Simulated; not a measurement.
# C2HF5: single points with varied inputs

Aim: run C2HF5 under a spread of inputs, and see what each costs and gives.

Method: the settings change from run to run; program: unnamed code, Gaussian basis.

**1. The molecule**

The structure was relaxed beforehand with PBE0-D4 in a triple-zeta def2 set.

SMILES `FC(F)C(F)(F)F`, 8 atoms, charge 0, spin multiplicity 1.

Atoms are counted from 1 here; the program's logs count them from 0.

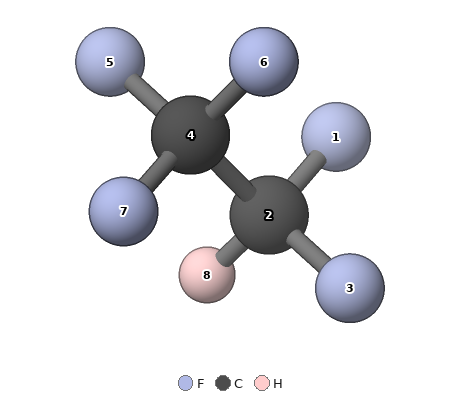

The geometry (fluorine light blue, carbon dark grey, hydrogen pink); atoms are numbered from 1 in the order of the file.

As a file:

```mol
C2HF5
  3D, bonds by distance, orders not assigned

  8  7  0  0  0  0  0  0  0  0999 V2000
    1.1205   -0.5613    1.2273 F   0  0
    0.2034   -0.7177    0.2601 C   0  0
   -0.8989   -1.2712    0.7889 F   0  0
   -0.1563    0.6594   -0.3134 C   0  0
    0.9300    1.2205   -0.8399 F   0  0
   -0.6427    1.4628    0.6211 F   0  0
   -1.0660    0.5180   -1.2749 F   0  0
    0.6023   -1.3676   -0.5251 H   0  0
  1  2  8  0
  2  3  8  0
  2  4  8  0
  4  5  8  0
  4  6  8  0
  4  7  8  0
  2  8  8  0
M  END
```

**2. BHLYP/def2-mTZVPP**

Options: atoms shaken by 0.08 Å, relativity set to none.

in.yaml reads:

```yaml
crystal:
  periodic: [false, false, false]
  atoms:
    - {symbol: F, position_ang: [1.062562, -0.483850, 1.150770]}
    - {symbol: C, position_ang: [0.164919, -0.493902, 0.224443]}
    - {symbol: F, position_ang: [-0.959944, -1.194462, 0.785031]}
    - {symbol: C, position_ang: [-0.039366, 0.755333, -0.344200]}
    - {symbol: F, position_ang: [0.947542, 1.237987, -0.887219]}
    - {symbol: F, position_ang: [-0.588960, 1.579155, 0.534613]}
    - {symbol: F, position_ang: [-1.021526, 0.567609, -1.211142]}
    - {symbol: H, position_ang: [0.561518, -1.396891, -0.524423]}
basis:
  gaussian: {orbitals: def2-mTZVPP}
hamiltonian: {xc: {name: BHLYP}, pseudopotentials: {relativity: none}}
output: {forces: true}
```

Command:

```bash
dft run in.yaml --threads 4 --pin off --events-out ev --progress --plain --max-ram 10444MiB
```

The program printed:

```text
Functional definition: BHLYP
  name "BHLYP"
  cite "Becke, J. Chem. Phys. 98, 1372 (1993) doi:10.1063/1.464304"
  cite "Becke, Phys. Rev. A 38, 3098 (1988) doi:10.1103/PhysRevA.38.3098"
  cite "Lee, Yang & Parr, Phys. Rev. B 37, 785 (1988) doi:10.1103/PhysRevB.37.785"
  parameter a = 0.5
  exchange = (1 - a)*b88_x + a*exact_x
  correlation = lyp_c
1441 factors; integrals over basis functions are off by at most 1.0e-3 eV
mean field evaluation 1: about -15670.2721 eV, gradient 4.8e1 eV
mean field evaluation 2: about -15669.8438 eV, gradient 5.3e1 eV
mean field evaluation 4: about -15673.3596 eV, gradient 2.1e0 eV
mean field evaluation 8: about -15673.4093 eV, gradient 1.1e-1 eV
mean field evaluation 16: about -15673.4093 eV, gradient 6.0e-5 eV
mean field -15673.40931391 eV, -575.9871684676 hartree, gradient 6.0e-5 eV, S^2 0.000000; 0 other end points of the search recorded, 0 dependent functions left out
the calculation of the forces begins
reference -15673.40942665 eV, -575.9871726109 hartree; 29, 29 occupied and 134, 134 virtual orbitals, 1441 factors
Total energy: -15673.40942665 eV, -575.9871726109 hartree
Atom 0 at     1.062562    -0.483850     1.150770 Å, force     1.414983     0.874184     1.958617 eV/Å
Atom 1 at     0.164919    -0.493902     0.224443 Å, force     0.815390   -11.266941     0.354888 eV/Å
Atom 2 at    -0.959944    -1.194462     0.785031 Å, force     1.384285     2.509072    -1.052570 eV/Å
Atom 3 at    -0.039366     0.755333    -0.344200 Å, force    -6.630724     1.635827     0.385800 eV/Å
Atom 4 at     0.947542     1.237987    -0.887219 Å, force     4.166570     2.057932    -1.981706 eV/Å
Atom 5 at    -0.588960     1.579155     0.534613 Å, force     0.632233     0.983454     0.978246 eV/Å
Atom 6 at    -1.021526     0.567609    -1.211142 Å, force    -0.547554    -0.033418    -1.776832 eV/Å
Atom 7 at     0.561518    -1.396891    -0.524423 Å, force    -1.235184     3.239890     1.133556 eV/Å
Dipole moment:     0.318387    -0.054169    -0.249687 e Å
```

Run time: 2.6 s. Hardware: 4 threads of Arm Neoverse V1, shared host.

Largest force 11.302 eV/Å, dipole 1.96 D.

**3. r2SCANh/cc-pVTZ-DK**

This run has multiplicity 3, D3(BJ) dispersion, high accuracy.

in.yaml reads:

```yaml
crystal:
  periodic: [false, false, false]
  atoms:
    - {symbol: F, position_ang: [1.120468, -0.561289, 1.227272]}
    - {symbol: C, position_ang: [0.203354, -0.717701, 0.260092]}
    - {symbol: F, position_ang: [-0.898943, -1.271178, 0.788872]}
    - {symbol: C, position_ang: [-0.156299, 0.659449, -0.313402]}
    - {symbol: F, position_ang: [0.929995, 1.220528, -0.839866]}
    - {symbol: F, position_ang: [-0.642720, 1.462795, 0.621088]}
    - {symbol: F, position_ang: [-1.066014, 0.518017, -1.274893]}
    - {symbol: H, position_ang: [0.602258, -1.367621, -0.525061]}
basis:
  gaussian: {orbitals: cc-pVTZ-DK}
magnetization: {spin_polarized: true, initial_magnetization: 2}
hamiltonian: {xc: {name: r2SCANh}, dispersion: d3bj}
accuracy: high
output: {forces: true}
```

Same command.

The program printed:

```text
Warning: the engine holds no damping parameters fitted to this dispersion correction and functional, so the run takes those fitted to r2scanh beside the three-body term, which d3bj leaves out (hamiltonian.dispersion, under Limitations)
Functional definition: r2SCANh
  name "r2SCANh"
  cite "Bursch, Neugebauer, Ehlert & Grimme, J. Chem. Phys. 156, 134105 (2022) doi:10.1063/5.0086040"
  cite "Furness, Kaplan, Ning, Perdew & Sun, J. Phys. Chem. Lett. 11, 8208 (2020) doi:10.1021/acs.jpclett.0c02405"
  cite "Furness, Kaplan, Ning, Perdew & Sun, J. Phys. Chem. Lett. 11, 9248 (2020) doi:10.1021/acs.jpclett.0c03077"
  parent r2scan
  parameter a = 0.1
  parameter k0 = 0.174
  parameter k1 = 0.065
  parameter a1 = 4.9479
  exchange = (1 - a)*r2scan_x(k0 = k0, k1 = k1, a1 = a1) + a*exact_x
  correlation = r2scan_c
3993 factors; integrals over basis functions are off by at most 1.6e-8 eV
mean field evaluation 1: about -15674.0901 eV, gradient 2.9e1 eV
mean field evaluation 2: about -15673.1416 eV, gradient 3.5e1 eV
mean field evaluation 4: about -15676.2680 eV, gradient 2.3e0 eV
mean field evaluation 8: about -15676.4233 eV, gradient 1.2e-1 eV
mean field evaluation 16: about -15676.4234 eV, gradient 7.2e-4 eV
mean field evaluation 32: about -15676.5239 eV, gradient 1.3e-1 eV
mean field evaluation 64: about -15676.5266 eV, gradient 2.2e-2 eV
mean field evaluation 96: about -15676.5267 eV, gradient 2.7e-8 eV
mean field -15676.52667402 eV, -576.1017293387 hartree, gradient 3.2e-8 eV, S^2 2.003404; 5 other end points of the search recorded, 0 dependent functions left out
the calculation of the forces begins
reference -15676.52667512 eV, -576.1017293791 hartree; 30, 28 occupied and 194, 196 virtual orbitals, 3993 factors
Total energy: -15676.55804970 eV, -576.1028823736 hartree
Relativity: scalar
Atom 0 at     1.120468    -0.561289     1.227272 Å, force     0.187449    -0.159463    -1.323170 eV/Å
Atom 1 at     0.203354    -0.717701     0.260092 Å, force    -0.451815     3.489911     4.404785 eV/Å
Atom 2 at    -0.898943    -1.271178     0.788872 Å, force    -0.600101    -1.166786    -0.932848 eV/Å
Atom 3 at    -0.156299     0.659449    -0.313402 Å, force    -0.421385    -0.581182    -1.766326 eV/Å
Atom 4 at     0.929995     1.220528    -0.839866 Å, force     0.477938     0.191250     0.410826 eV/Å
Atom 5 at    -0.642720     1.462795     0.621088 Å, force    -0.536926     2.062422     1.226793 eV/Å
Atom 6 at    -1.066014     0.518017    -1.274893 Å, force     0.166602    -0.458065     0.419314 eV/Å
Atom 7 at     0.602258    -1.367621    -0.525061 Å, force     1.178237    -3.378087    -2.439374 eV/Å
Dipole moment:    -0.103697     0.360529     0.127281 e Å
```

Wall time 2.6 min (4 threads of Arm Neoverse V1, shared host); peak memory 2.1 GiB.

Largest force 5.638 eV/Å, dipole 1.90 D, ⟨S²⟩ 2.003.

**4. LC-wPBE/def2-SVP**

This run has charge +1, multiplicity 2, coordinates scaled by 1.12.

in.yaml reads:

```yaml
crystal:
  periodic: [false, false, false]
  atoms:
    - {symbol: F, position_ang: [1.254924, -0.628644, 1.374544]}
    - {symbol: C, position_ang: [0.227756, -0.803825, 0.291303]}
    - {symbol: F, position_ang: [-1.006816, -1.423720, 0.883536]}
    - {symbol: C, position_ang: [-0.175055, 0.738583, -0.351011]}
    - {symbol: F, position_ang: [1.041595, 1.366992, -0.940650]}
    - {symbol: F, position_ang: [-0.719846, 1.638331, 0.695619]}
    - {symbol: F, position_ang: [-1.193935, 0.580179, -1.427881]}
    - {symbol: H, position_ang: [0.674529, -1.531736, -0.588069]}
basis:
  gaussian: {orbitals: def2-SVP}
total_charge: 1
magnetization: {spin_polarized: true, initial_magnetization: 1}
hamiltonian: {xc: {name: LC-wPBE}}
output: {forces: true}
```

The command is unchanged.

The program printed:

```text
Functional definition: LC-wPBE
  name "LC-wPBE"
  cite "Vydrov & Scuseria, J. Chem. Phys. 125, 234109 (2006) doi:10.1063/1.2409292"
  cite "Heyd & Scuseria, J. Chem. Phys. 120, 7274 (2004) doi:10.1063/1.1668634"
  cite "Ernzerhof & Perdew, J. Chem. Phys. 109, 3313 (1998) doi:10.1063/1.476928"
  cite "Perdew, Burke & Ernzerhof, Phys. Rev. Lett. 77, 3865 (1996) doi:10.1103/PhysRevLett.77.3865"
  parent pbe
  parameter omega = 0.4/bohr
  exchange = pbe_x_sr(omega) + exact_x_lr(omega)
  correlation = pbe_c
1114 factors; their error is unknown
263 factors; integrals over basis functions are off by at most 1.7e-5 eV
mean field evaluation 1: about -15624.6239 eV, gradient 5.8e1 eV
mean field evaluation 2: about -15607.0798 eV, gradient 9.9e1 eV
mean field evaluation 4: about -15637.0429 eV, gradient 2.6e0 eV
mean field evaluation 8: about -15637.0838 eV, gradient 1.7e-1 eV
mean field evaluation 16: about -15636.9983 eV, gradient 9.3e-3 eV
mean field evaluation 32: about -15635.9113 eV, gradient 9.4e0 eV
mean field -15636.99827394 eV, -574.6490874290 hartree, gradient 2.5e-5 eV, S^2 0.757745; 4 other end points of the search recorded, 0 dependent functions left out
the calculation of the forces begins
reference -15636.99827394 eV, -574.6490874291 hartree; 29, 28 occupied and 74, 75 virtual orbitals, 1114 factors
Total energy: -15636.99827394 eV, -574.6490874291 hartree
Atom 0 at     1.254924    -0.628644     1.374544 Å, force    -4.782528    -0.478544    -4.965690 eV/Å
Atom 1 at     0.227756    -0.803825     0.291303 Å, force    -0.183471    -2.996040     5.696012 eV/Å
Atom 2 at    -1.006816    -1.423720     0.883536 Å, force     5.516851     3.141857    -2.729881 eV/Å
Atom 3 at    -0.175055     0.738583    -0.351011 Å, force    -1.650718     6.505010    -2.931122 eV/Å
Atom 4 at     1.041595     1.366992    -0.940650 Å, force    -5.165424    -3.349441     2.863538 eV/Å
Atom 5 at    -0.719846     1.638331     0.695619 Å, force     2.547180    -4.558777    -4.324586 eV/Å
Atom 6 at    -1.193935     0.580179    -1.427881 Å, force     4.601014     0.088160     4.992164 eV/Å
Atom 7 at     0.674529    -1.531736    -0.588069 Å, force    -0.882903     1.647776     1.399566 eV/Å
Dipole moment:     0.282851    -0.671041    -0.216082 e Å
```

Wall time 3 s (4 threads of Arm Neoverse V1, shared host).

Largest force 7.323 eV/Å, ⟨S²⟩ 0.758.

**5. SPW92/def2-SVP**

Options: charge +1, multiplicity 2, atoms shaken by 0.08 Å, a point charge of 0.50 e beside it.

in.yaml reads:

```yaml
crystal:
  periodic: [false, false, false]
  atoms:
    - {symbol: F, position_ang: [0.954578, -0.645190, 1.157062]}
    - {symbol: C, position_ang: [0.211303, -0.632313, 0.268094]}
    - {symbol: F, position_ang: [-0.995429, -1.277842, 0.751455]}
    - {symbol: C, position_ang: [-0.174581, 0.585083, -0.263648]}
    - {symbol: F, position_ang: [0.911717, 1.152749, -0.799116]}
    - {symbol: F, position_ang: [-0.638477, 1.482510, 0.594499]}
    - {symbol: F, position_ang: [-1.052220, 0.531222, -1.310189]}
    - {symbol: H, position_ang: [0.608318, -1.342585, -0.420388]}
basis:
  gaussian: {orbitals: def2-SVP, point_charges: [{charge: 0.50, position_ang: [5.676, -0.150, -0.943]}]}
total_charge: 1
magnetization: {spin_polarized: true, initial_magnetization: 1}
hamiltonian: {xc: {name: SPW92}}
```

The command is unchanged.

The program printed:

```text
Functional definition: SPW92
  name "SPW92"
  cite "Dirac, Proc. Camb. Phil. Soc. 26, 376 (1930) doi:10.1017/S0305004100016108"
  cite "Slater, Phys. Rev. 81, 385 (1951) doi:10.1103/PhysRev.81.385"
  cite "Perdew & Wang, Phys. Rev. B 45, 13244 (1992) doi:10.1103/PhysRevB.45.13244"
  exchange = slater_x
  correlation = pw_c
1114 factors; their error is unknown
mean field evaluation 1: about -15536.8950 eV, gradient 4.1e1 eV
mean field evaluation 2: about -15518.8718 eV, gradient 8.4e1 eV
mean field evaluation 4: about -15538.1291 eV, gradient 2.7e1 eV
mean field evaluation 8: about -15541.6083 eV, gradient 1.2e1 eV
mean field evaluation 16: about -15542.3874 eV, gradient 3.2e0 eV
mean field evaluation 32: about -15542.3717 eV, gradient 1.4e-5 eV
mean field evaluation 64: about -15541.9959 eV, gradient 4.9e0 eV
mean field evaluation 96: about -15541.0752 eV, gradient 4.4e0 eV
mean field -15542.37230200 eV, -571.1716471003 hartree, gradient 4.0e-6 eV, S^2 0.750566; 18 other end points of the search recorded, 0 dependent functions left out
reference -15542.37231580 eV, -571.1716476073 hartree; 29, 28 occupied and 74, 75 virtual orbitals, 1114 factors
Total energy: -15542.37231580 eV, -571.1716476073 hartree
```

Run time: 3.6 s. Hardware: 4 threads of Arm Neoverse V1, shared host.

⟨S²⟩ 0.751.

**6. B3LYP5/def2-mTZVP**

Set apart from the defaults: charge -1, multiplicity 2, a point charge of -1.00 e beside it.

in.yaml reads:

```yaml
crystal:
  periodic: [false, false, false]
  atoms:
    - {symbol: F, position_ang: [1.120468, -0.561289, 1.227272]}
    - {symbol: C, position_ang: [0.203354, -0.717701, 0.260092]}
    - {symbol: F, position_ang: [-0.898943, -1.271178, 0.788872]}
    - {symbol: C, position_ang: [-0.156299, 0.659449, -0.313402]}
    - {symbol: F, position_ang: [0.929995, 1.220528, -0.839866]}
    - {symbol: F, position_ang: [-0.642720, 1.462795, 0.621088]}
    - {symbol: F, position_ang: [-1.066014, 0.518017, -1.274893]}
    - {symbol: H, position_ang: [0.602258, -1.367621, -0.525061]}
basis:
  gaussian: {orbitals: def2-mTZVP, point_charges: [{charge: -1.00, position_ang: [5.191, 0.815, 0.362]}]}
total_charge: -1
magnetization: {spin_polarized: true, initial_magnetization: 1}
hamiltonian: {xc: {name: B3LYP5}}
```

Launched as before.

The program printed:

```text
Functional definition: B3LYP5
  name "B3LYP5"
  cite "Stephens, Devlin, Chabalowski & Frisch, J. Phys. Chem. 98, 11623 (1994) doi:10.1021/j100096a001"
  cite "Becke, Phys. Rev. A 38, 3098 (1988) doi:10.1103/PhysRevA.38.3098"
  cite "Lee, Yang & Parr, Phys. Rev. B 37, 785 (1988) doi:10.1103/PhysRevB.37.785"
  cite "Vosko, Wilk & Nusair, Can. J. Phys. 58, 1200 (1980) doi:10.1139/p80-159"
  parameter a0 = 0.2
  parameter ax = 0.72
  parameter ac = 0.81
  exchange = (1 - a0 - ax)*slater_x + ax*b88_x + a0*exact_x
  correlation = (1 - ac)*vwn5_c + ac*lyp_c
1127 factors; their error is unknown
mean field evaluation 1: about -15667.2149 eV, gradient 2.2e1 eV
mean field evaluation 2: about -15665.3948 eV, gradient 3.0e1 eV
mean field evaluation 4: about -15669.2073 eV, gradient 2.5e0 eV
mean field evaluation 8: about -15669.2239 eV, gradient 8.9e-2 eV
mean field evaluation 16: about -15669.2486 eV, gradient 1.6e-3 eV
mean field evaluation 32: about -15668.5224 eV, gradient 5.1e0 eV
mean field -15669.24860178 eV, -575.8342651171 hartree, gradient 3.4e-5 eV, S^2 0.750901; 4 other end points of the search recorded, 0 dependent functions left out
reference -15669.24882337 eV, -575.8342732605 hartree; 30, 29 occupied and 106, 107 virtual orbitals, 1127 factors
Total energy: -15669.24882337 eV, -575.8342732605 hartree
```

It took 4.2 s on 4 threads of Arm Neoverse V1, shared host.

⟨S²⟩ 0.751.

(Part 1 of 2 ends here.)
